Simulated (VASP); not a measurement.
# BaZnPF: formation energy of a vacancy on the Zn site, part 4 of 10

Aim: the formation energy and local structure of a vacancy on the Zn site in BaZnPF. The start is a cell from a database of measured crystal structures.

VASP 6.6.1, plane waves and PAW; the level of theory is named at each step.

So far. Step 2 (Relaxing the host crystal): The run ended after 5 ionic steps, 0.029 eV below its first step, once forces and stress met EDIFFG = -0.02.

## (4) The supercell without the defect

Level of this step: PBE; plane waves and PAW (Ba_sv, Zn, P, F) (VASP).

System of this step: BaZnPF. The structure is tetragonal, space group P4/nmm (No. 129). The conventional cell has a = 4.189 Å, b = 4.189 Å, c = 9.555 Å, α = 90.00°, β = 90.00°, γ = 90.00°. Ba has 4 F at 2.65 Å and 4 P at 3.44 Å nearest. Zn has 4 P at 2.53 Å nearest. Nearest to P lie 4 Zn at 2.53 Å and 4 Ba at 3.44 Å. Nearest to F lie 4 Ba at 2.65 Å. Farther neighbours and most contacts between anions are not listed.

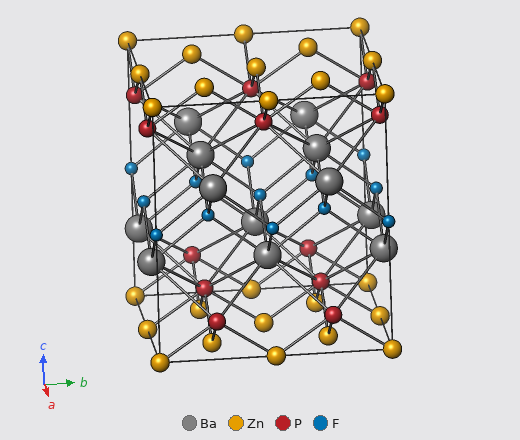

The cell of this step (barium grey, zinc orange, phosphorus red, fluorine blue). Some periodic images of atoms are drawn too.

The same cell, mesh and cutoff without the defect give the energy to subtract and, in a gapped host, the band edges to count from, so that most errors cancel.

File INCAR:

```
SYSTEM = BaZnPF
PREC = Normal
ENCUT = 400
EDIFF = 1E-05
NELM = 120
ISMEAR = 0
SIGMA = 0.05
LREAL = Auto
ALGO = Fast
GGA = PE
NBANDS = 160
LORBIT = 11
LWAVE = .FALSE.
LCHARG = .FALSE.
NCORE = 4
LASPH = .TRUE.
```

File POSCAR:

```
BaZnPF
1.0
    8.3788182522      0.0000000000      0.0000000000
    0.0000000000      8.3788182522      0.0000000000
    0.0000000000      0.0000000000      9.5549875554
Ba Zn P F
8 8 8 8
Direct
    0.0000000000      0.2500000000      0.6700992224
    0.0000000000      0.7500000000      0.6700992224
    0.5000000000      0.2500000000      0.6700992224
    0.5000000000      0.7500000000      0.6700992224
    0.2500000000      0.0000000000      0.3299007776
    0.2500000000      0.5000000000      0.3299007776
    0.7500000000      0.0000000000      0.3299007776
    0.7500000000      0.5000000000      0.3299007776
    0.0000000000      0.0000000000      0.0000000000
    0.0000000000      0.5000000000      0.0000000000
    0.5000000000      0.0000000000      0.0000000000
    0.5000000000      0.5000000000      0.0000000000
    0.2500000000      0.2500000000      0.0000000000
    0.2500000000      0.7500000000      0.0000000000
    0.7500000000      0.2500000000      0.0000000000
    0.7500000000      0.7500000000      0.0000000000
    0.2500000000      0.0000000000      0.8523970059
    0.2500000000      0.5000000000      0.8523970059
    0.7500000000      0.0000000000      0.8523970059
    0.7500000000      0.5000000000      0.8523970059
    0.0000000000      0.2500000000      0.1476029941
    0.0000000000      0.7500000000      0.1476029941
    0.5000000000      0.2500000000      0.1476029941
    0.5000000000      0.7500000000      0.1476029941
    0.0000000000      0.0000000000      0.5000000000
    0.0000000000      0.5000000000      0.5000000000
    0.5000000000      0.0000000000      0.5000000000
    0.5000000000      0.5000000000      0.5000000000
    0.2500000000      0.2500000000      0.5000000000
    0.2500000000      0.7500000000      0.5000000000
    0.7500000000      0.2500000000      0.5000000000
    0.7500000000      0.7500000000      0.5000000000
```

File KPOINTS:

```
Automatic mesh
0
Gamma
2 2 1
0 0 0
```

Potentials, in the order of the species: Ba_sv, Zn, P and F (PBE family, release 64).

Started as:

```
> mpirun -np 4 vasp_std
```

What it wrote:

```text
[banner, memory and clock lines left out]
running    4 mpi-ranks, on    1 nodes
 distrk:  each k-point on    4 cores,    1 groups
 distr:  one band on    4 cores,    1 groups

 POSCAR found type information on POSCAR BaZnP F
 POSCAR found :  4 types and      32 ions
 LDA part: xc-table for (Slater+PW92), standard interpolation
 POSCAR, INCAR and KPOINTS ok, starting setup
 FFT: planning ... GRIDC
 FFT: planning ... GRID_SOFT
 FFT: planning ... GRID
 WAVECAR not read
 entering main loop
       N       E                     dE             d eps       ncg     rms          rms(c)
DAV:   1     0.268536949762E+04    0.26854E+04   -0.10278E+05   960   0.148E+03
DAV:   2     0.302421075228E+03   -0.23829E+04   -0.22776E+04  1016   0.405E+02
DAV:   3    -0.123352986635E+03   -0.42577E+03   -0.41577E+03  1056   0.182E+02
DAV:   4    -0.153024223331E+03   -0.29671E+02   -0.29439E+02  1144   0.474E+01
DAV:   5    -0.154356371239E+03   -0.13321E+01   -0.13300E+01  1448   0.920E+00    0.228E+01
RMM:   6    -0.141523628003E+03    0.12833E+02   -0.55270E+01  1106   0.187E+01    0.156E+01
RMM:   7    -0.141500093735E+03    0.23534E-01   -0.12407E+01  1228   0.812E+00    0.810E+00
RMM:   8    -0.141473807104E+03    0.26287E-01   -0.23892E+00  1278   0.334E+00    0.408E+00
RMM:   9    -0.141502066326E+03   -0.28259E-01   -0.82698E-01  1295   0.262E+00    0.866E-01
RMM:  10    -0.141526284800E+03   -0.24218E-01   -0.34667E-01  1464   0.118E+00    0.579E-01
RMM:  11    -0.141527483596E+03   -0.11988E-02   -0.75456E-02  1567   0.580E-01    0.227E-01
RMM:  12    -0.141530890708E+03   -0.34071E-02   -0.31744E-02  1639   0.266E-01    0.837E-02
RMM:  13    -0.141531962781E+03   -0.10721E-02   -0.92039E-03  1699   0.140E-01    0.415E-02
RMM:  14    -0.141532432703E+03   -0.46992E-03   -0.49895E-03  1694   0.870E-02    0.421E-02
RMM:  15    -0.141532583953E+03   -0.15125E-03   -0.20727E-03  1604   0.581E-02    0.158E-02
WARNING in EDDRMM: call to ZHEGV failed, returncode =   8  4     46
WARNING in EDDRMM: call to ZHEGV failed, returncode =   6  3     63
RMM:  16    -0.141532712993E+03   -0.12904E-03   -0.13161E-03  1345   0.372E-02    0.257E-02
RMM:  17    -0.141532752661E+03   -0.39668E-04   -0.52907E-04  1220   0.278E-02    0.123E-02
RMM:  18    -0.141532791107E+03   -0.38447E-04   -0.38087E-04  1088   0.205E-02    0.187E-02
RMM:  19    -0.141532800880E+03   -0.97727E-05   -0.15797E-04  1037   0.176E-02    0.554E-03
RMM:  20    -0.141532810092E+03   -0.92124E-05   -0.11170E-04   851   0.106E-02    0.495E-03
WARNING in EDDRMM: call to ZHEGV failed, returncode =   6  3    154
RMM:  21    -0.141532813156E+03   -0.30635E-05   -0.37588E-05   741   0.752E-03
   1 F= -.14153281E+03 E0= -.14153281E+03  d E =-.144031E-08
```

Wall time 43 s (4 MPI ranks of Intel Xeon Platinum 8488C (Sapphire Rapids), shared host); peak memory 0.73 GiB.

From OUTCAR (step 4):

```text
  LATTYP: Found a simple tetragonal cell.
 ALAT       =     8.3788182522
 C/A-ratio  =     1.1403741277

 Found      3 irreducible k-points:

   k-points           NKPTS =      3   k-points in BZ     NKDIM =      3   number of bands    NBANDS=    160

   dimension x,y,z NGX =    42 NGY =   42 NGZ =   48
   dimension x,y,z NGXF=    84 NGYF=   84 NGZF=   96

   ENCUT  =  400.0 eV  29.40 Ry    5.42 a.u.  13.66 13.66 15.58*2*pi/ulx,y,z

   NELECT =     272.0000    total number of electrons

 E-fermi :   3.2634

 k-point     1 :       0.0000    0.0000    0.0000
  band No.  band energies     occupation
    ...
    132       2.1612      2.00000
    133       2.1612      2.00000
    134       2.5526      2.00000
    135       3.0586      2.00000
    136       3.0586      2.00000
    137       3.4641      0.00000
    138       4.6674      0.00000
    139       5.0362      0.00000
    140       5.0362      0.00000
    141       5.0363      0.00000
    ...

 k-point     2 :       0.5000    0.0000    0.0000
  band No.  band energies     occupation
    ...
    132       1.8569      2.00000
    133       2.5804      2.00000
    134       2.5804      2.00000
    135       2.8427      2.00000
    136       2.8427      2.00000
    137       4.5221      0.00000
    138       4.5221      0.00000
    139       5.6037      0.00000
    140       5.6037      0.00000
    141       5.7546      0.00000
    ...

  Total       -9.0890675     -9.0890675     -8.7468886      0.0000000      0.0000000      0.0000000
  in kB      -21.7087214    -21.7087214    -20.8914466      0.0000000      0.0000000      0.0000000
  external PRESSURE =     -21.4362964 kB  Pullay stress =       0.0000000 kB

  energy-cutoff  :      400.00
  volume of cell :      670.80
      direct lattice vectors                 reciprocal lattice vectors
     8.378818252  0.000000000  0.000000000     0.119348573  0.000000000  0.000000000
     0.000000000  8.378818252  0.000000000     0.000000000  0.119348573  0.000000000
     0.000000000  0.000000000  9.554987555     0.000000000  0.000000000  0.104657384

 POSITION                                       TOTAL-FORCE (eV/Angst)
 -----------------------------------------------------------------------------------
      0.00000      2.09470      6.40279        -0.000000     -0.000000      0.003895
      0.00000      6.28411      6.40279        -0.000000     -0.000000      0.003895
      4.18941      2.09470      6.40279        -0.000000     -0.000000      0.003895
      4.18941      6.28411      6.40279        -0.000000      0.000000      0.003895
      2.09470      0.00000      3.15220        -0.000000     -0.000000     -0.003895
      2.09470      4.18941      3.15220        -0.000000      0.000000     -0.003895
      6.28411      0.00000      3.15220        -0.000000      0.000000     -0.003895
      6.28411      4.18941      3.15220        -0.000000      0.000000     -0.003895
      0.00000      0.00000      0.00000         0.000000      0.000000      0.000000
      0.00000      4.18941      0.00000         0.000000     -0.000000      0.000000
      4.18941      0.00000      0.00000         0.000000      0.000000      0.000000
      4.18941      4.18941      0.00000         0.000000     -0.000000     -0.000000
      2.09470      2.09470      0.00000        -0.000000      0.000000      0.000000
      2.09470      6.28411      0.00000        -0.000000     -0.000000     -0.000000
      6.28411      2.09470      0.00000        -0.000000      0.000000      0.000000
      6.28411      6.28411      0.00000        -0.000000     -0.000000     -0.000000
      2.09470      0.00000      8.14464         0.000000     -0.000000     -0.020660
      2.09470      4.18941      8.14464         0.000000      0.000000     -0.020660
      6.28411      0.00000      8.14464        -0.000000      0.000000     -0.020660
      6.28411      4.18941      8.14464        -0.000000      0.000000     -0.020660
      0.00000      2.09470      1.41034        -0.000000     -0.000000      0.020660
      0.00000      6.28411      1.41034        -0.000000     -0.000000      0.020660
      4.18941      2.09470      1.41034        -0.000000     -0.000000      0.020660
      4.18941      6.28411      1.41034        -0.000000      0.000000      0.020660
      0.00000      0.00000      4.77749        -0.000000      0.000000     -0.000000
      0.00000      4.18941      4.77749        -0.000000     -0.000000     -0.000000
      4.18941      0.00000      4.77749         0.000000     -0.000000      0.000000
      4.18941      4.18941      4.77749        -0.000000      0.000000     -0.000000
      2.09470      2.09470      4.77749         0.000000     -0.000000      0.000000
      2.09470      6.28411      4.77749         0.000000      0.000000     -0.000000
      6.28411      2.09470      4.77749        -0.000000      0.000000      0.000000
      6.28411      6.28411      4.77749        -0.000000     -0.000000     -0.000000
 -----------------------------------------------------------------------------------
    total drift:                                0.000000      0.000000     -0.000000

  FREE ENERGIE OF THE ION-ELECTRON SYSTEM (eV)
  ---------------------------------------------------
  free  energy   TOTEN  =      -141.5328131557 eV

  energy  without entropy=     -141.5328131543  energy(sigma->0) =     -141.53281316

 total charge
# of ion       s       p       d       tot
------------------------------------------
    1        2.003   5.625   0.259   7.887
    2        2.003   5.625   0.259   7.887
    3        2.003   5.625   0.259   7.887
    4        2.003   5.625   0.259   7.887
    5        2.003   5.625   0.259   7.887
    6        2.003   5.625   0.259   7.887
    7        2.003   5.625   0.259   7.887
    8        2.003   5.625   0.259   7.887
    9        0.520   0.446   9.762  10.728
   10        0.520   0.446   9.762  10.728
   11        0.520   0.446   9.762  10.728
   12        0.520   0.446   9.762  10.728
   13        0.520   0.446   9.762  10.728
   14        0.520   0.446   9.762  10.728
   15        0.520   0.446   9.762  10.728
   16        0.520   0.446   9.762  10.728
   17        1.026   1.478   0.000   2.505
   18        1.026   1.478   0.000   2.505
   19        1.026   1.478   0.000   2.505
   20        1.026   1.478   0.000   2.505
   21        1.026   1.478   0.000   2.505
   22        1.026   1.478   0.000   2.505
   23        1.026   1.478   0.000   2.505
   24        1.026   1.478   0.000   2.505
   25        1.771   4.382   0.000   6.152
   26        1.771   4.382   0.000   6.152
   27        1.771   4.382   0.000   6.152
   28        1.771   4.382   0.000   6.152
   29        1.771   4.382   0.000   6.152
   30        1.771   4.382   0.000   6.152
   31        1.771   4.382   0.000   6.152
   32        1.771   4.382   0.000   6.152
--------------------------------------------------
tot         42.561  95.448  80.171 218.180

[... 2 parts as in an earlier step ...]

[... 4 further parts left out ...]
```

Numbers from this step:

| Quantity | Value |
| --- | --- |
| electronic cycles | 21 |
| electrons | 272 |
| free energy (TOTEN) | -141.5328 eV |
| Fermi energy | 3.263 eV |
| gap on the k-mesh | 0.4055 eV |

No direct gap is given, since this cell folds other wave vectors onto the zone centre.

At this cutoff and mesh the cell shows a pressure of -2.1 GPa, where the relaxation had removed it: an error of the smaller basis, which host and defect cells share.

The perfect cell has a gap of 0.41 eV on this mesh, with its valence-band top at 3.059 eV, and charged states follow.

[end of part 4 of 10]

[Lines on the potential files, build, host, timing and source positions are cut from VASP's logs without a mark.]

[Logs are printed without paths, hosts, clocks, repeated set-up lines and the standing remarks that a program may print on its own settings, such as how far it seeks lower states.]

[Hosts, paths, dates, database ids (printed as entryN), source tags and the programs' standing remarks are cut or masked in the printed files.]

[Runs that stopped without an error message from VASP are left out.]

[In band tables of VASP the shares of atoms and orbitals are scaled to a sum of 1 inside the atoms' spheres.]
